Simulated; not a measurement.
# Formation energy and levels of the substitutional impurity B_Al in Al2O3 (R-3c), part 2 of 2

Charge states of B_Al in Al2O3 (R-3c), set against the band edges. Model: a cell of 80 host atoms with 1 Al taken out and 1 B put in.

Place-levels on PBEsol runs: charge-transition levels and formation energies with image-charge correction and potential alignment at the atomic sites; PAW set soft_1.

So far: Set-up; What was run first; place-levels, PBEsol.

## (3) place-levels, PBEsol (continued)

Levels between the charges placed, in eV above the valence top:

```csv
,gap (eV),(+1/0),(0/−1)
PBEsol,6.04,0.25,6.21
```

Corrections by state:

```csv
charge,moment (μB),image terms and alignment (eV),band filling (eV),ε used,"over the lowest of its charge, as the program ranks them, band filling apart (eV)"
+1,1.0,0.064,-,"principal values (9.66, 9.66, 11.75)",0.000
0,0.0,0.000,-,-,0.000
−1,1.0,0.364,-0.003,"principal values (9.66, 9.66, 11.75)",0.000
```

The charged structures listed were also run neutral, and place-levels reads from each pair, by the potential or the spins, how wide the charge is by which they differ; that can be the carrier of either run.

```csv
charge,rms radius (Å),spread where it is widest against the cell (Å),wide from (Å),reading
+1,2.8,1.61,1.36,wide
−1,1.5,0.84,1.36,narrow
```

The neutral runs of these pairs need not share the spin of the lowest neutral state, and very wide values only mean spread over the cell.

From the program's caveats on the states, each cut to its opening words:

- charge +1 (1 μB): it parts from the run at its places by a charge that spreads by about 1.6 Å along one vector (1.4 Å or more is wide), by its potential at epsilon [3.29, 3.29, [...]
- charge +1 (1 μB): the far atoms show a dipole or second moment of the defect's charge, for which the correction takes or leaves out 0.168 eV: further moments aren't read, and [...]
- charge +1 (1 μB), −1 (1 μB): its displacements don't fall off away from the defect: farther atoms stand 0.02 Å off the host's places
- charge 0: the far atoms show a dipole or second moment of the defect's charge, for which the correction takes or leaves out 0.224 eV: further moments aren't read, and [...]
- charge 0: its displacements don't fall off away from the defect: farther atoms stand 0.019 Å off the host's places
- charge −1 (1 μB): a band-filling correction moves a carrier to the host's band edge, which changes its energy by -0.003 eV
- charge −1 (1 μB): the far atoms show a dipole or second moment of the defect's charge, for which the correction takes or leaves out 0.085 eV: further moments aren't read, and [...]

The host's formation energy from the elements is -3.093 eV per atom; it sets how far the chemical potentials can move.

Limit set by the element alone; other compounds of these elements are not counted. Chemical potentials from the elements' reference states: Al 0.00 eV, O -5.15 eV, B 0.00 eV. Formation energy by charge state (Al-rich; gap 6.04 eV):

```csv
charge,at valence top (eV),at conduction bottom (eV),correction included (eV)
+1,3.10,9.14,0.06
0,3.35,3.35,0.00
−1,9.56,3.52,0.36
```

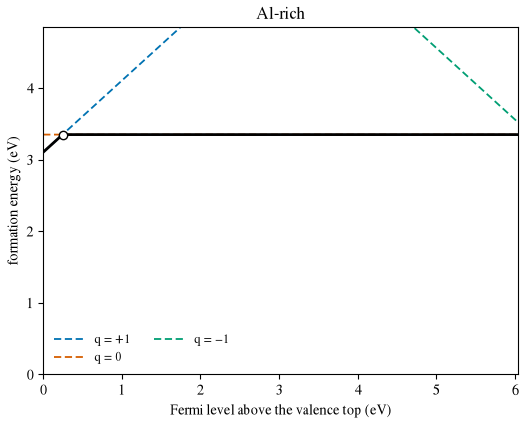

Formation energy against Fermi level; the thick line follows the lowest charge state and circles mark the transition levels.

Limit set by the element alone; other compounds of these elements are not counted. Chemical potentials from the elements' reference states: O 0.00 eV, Al -7.73 eV, B 0.00 eV. Formation energies (O-rich), with the Fermi level at the valence top and at the conduction bottom (gap 6.04 eV):

```csv
charge,at valence top (eV),at conduction bottom (eV),correction included (eV)
+1,-4.63,1.41,0.06
0,-4.38,-4.38,0.00
−1,1.82,-4.21,0.36
```

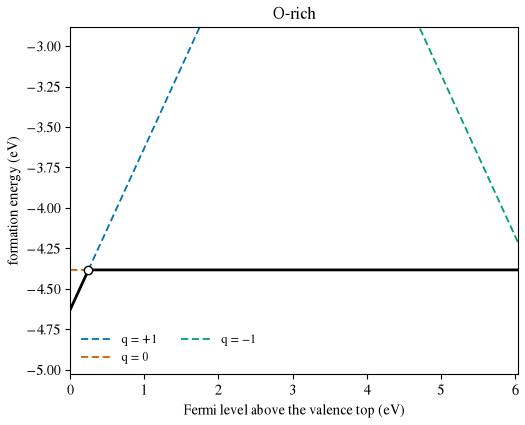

Formation energy against Fermi level; the thick line follows the lowest charge state and circles mark the transition levels.

The charge transition levels (eV, zero at the valence-band top of the host):

```csv
,conduction bottom,valence top
B_Al,6.04,0.00
```

```csv
,level,energy (eV)
B_Al,(+1/0),0.25
B_Al,(0/−1),6.21
```

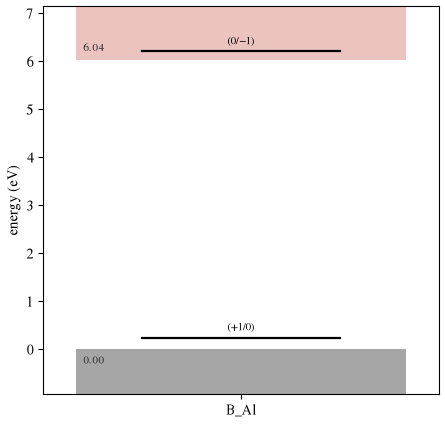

Charge transition levels. Shaded: valence and conduction bands.

## (4) The same at the relaxations' own k-points

The relaxations' own energies give the levels at their sampling, for comparison.

levels.relax_mesh.yaml reads:

```yaml
host:
  run: host.relax.run
states: [qm1_M1.relax.run, q0.relax.run, qp1_M1.relax.run]
chemical_potentials:
  Al:
    energy: -524.554572
    dataset: <sha256 of the dataset>
  B:
    energy: -152.669504
    dataset: <sha256 of the dataset>
```

On the command line:

```console
$ dft place-levels levels.relax_mesh.yaml -- --threads 4 --pin off --max-ram 7536MiB
```

Output:

```text
(+1/0) 0.261 eV above the valence edge, 5.775 eV under the conduction edge
(0/-1) 6.148 eV above the valence edge, in the conduction band
formation energy of charge +1: +3.078 eV with the Fermi level at the valence edge
formation energy of charge 0: +3.339 eV with the Fermi level at the valence edge
formation energy of charge -1: +9.487 eV with the Fermi level at the valence edge
  edges by pbesol, gap 6.036 eV; the host is sampled to repeats of 9.55 Å
[... the lines on each state left out ...]
```

Elapsed: 0.12 s, on 4 threads of Arm Neoverse V1, shared host.

Levels between neighbouring charges, in eV above the valence top:

```csv
,gap (eV),(+1/0),(0/−1)
"one point at (¼, ¼, ¼)",6.04,0.26,6.15
a 2×2×2 shifted mesh,6.04,0.25,6.21
```

Going from one point at (¼, ¼, ¼) to a 2×2×2 shifted mesh moves the levels that carry no band-filling term by up to 0.01 eV and formation energies against the elements by up to 0.07 eV; band-filling terms, which differ between samplings, are in these energies.

## (5) Results

* gap of the host: 6.04 eV (PBEsol)
* level (plus 1/0): 0.25 eV above the valence top
* level (0/minus 1): 6.21 eV above the valence top, past the conduction bottom (6.21 eV above the valence top without the band-filling term)
* lowest of the charges placed, just above the valence top (0.02 eV): +1
* lowest of the charges placed, just below the conduction bottom (0.02 eV): 0
* lowest formation energy at mid-gap of the charges run, Al-rich: 3.35 eV
* lowest formation energy at mid-gap of the charges run, O-rich: -4.38 eV

Of the charges placed (−1, 0 and +1), the lowest changes at 0.25 eV (+1/0) above the valence top, in a gap of 6.04 eV. Charges above +1 were not placed, so these runs say nothing of levels that involve them. States placed: +1 at 1 μB; 0 at 0 μB; −1 at 1 μB. Other spin states or structures, where not listed, weren't placed. At charge 0 and +1 the atom put in ends up to 0.8 Å from its starting place, so the name tells the start alone and the levels can join different sites. B is taken at its element; compounds, which aren't counted here, bound the chemical potentials and would shift these formation energies. The lowest formation energy (O-rich) is negative across the gap, so the defect would form by itself: these chemical potentials lie beyond what competing compounds allow, or the host is unstable against it. Going from one point at (¼, ¼, ¼) to a 2×2×2 shifted mesh moves the levels that carry no band-filling term by up to 0.01 eV and formation energies against the elements by up to 0.07 eV; band-filling terms, which differ between samplings, are in these energies. What this leaves open: PBEsol makes the gap too small and tends to spread out bound carriers; where a gas molecule sets a chemical potential or the host's formation energy, its binding is uncorrected; force components of up to 0.15 eV/Å remain in a run at the final settings.

Calculation against experiment:

```
                                                                                                 quantity  measured           PBEsol
band gap (least gap of the host; the measured gap is an optical one, which needn't be the least gap) (eV)       8.7  6.04 (-2.66 eV)
```

Measured values from pmc:5906618 (2018).

**Verdict.** The band gap is off by -2.66 eV: a clear miss. Local and semilocal functionals usually give gaps below the measured ones. An optical gap can lie under the band gap by the exciton's binding. Zero-point and thermal motion shift the measured gap.

[Logs are printed without paths, hosts, clocks, repeated set-up lines and the standing remarks that a program may print on its own settings, such as how far it seeks lower states.]

[Hosts, paths, dates, database ids (printed as entryN), source tags and the programs' standing remarks are cut or masked in the printed files.]

[Where a table of states has a column of steps, it counts the stored structures, which are thinned; the runs took as many ionic steps or more.]

[A defect's name tells the site on which it was built; relaxed atoms can leave that site.]

[For some hosts the program warned that the k-mesh of the response run may be too coarse for force constants and the static dielectric constant; such warnings are not shown here.]
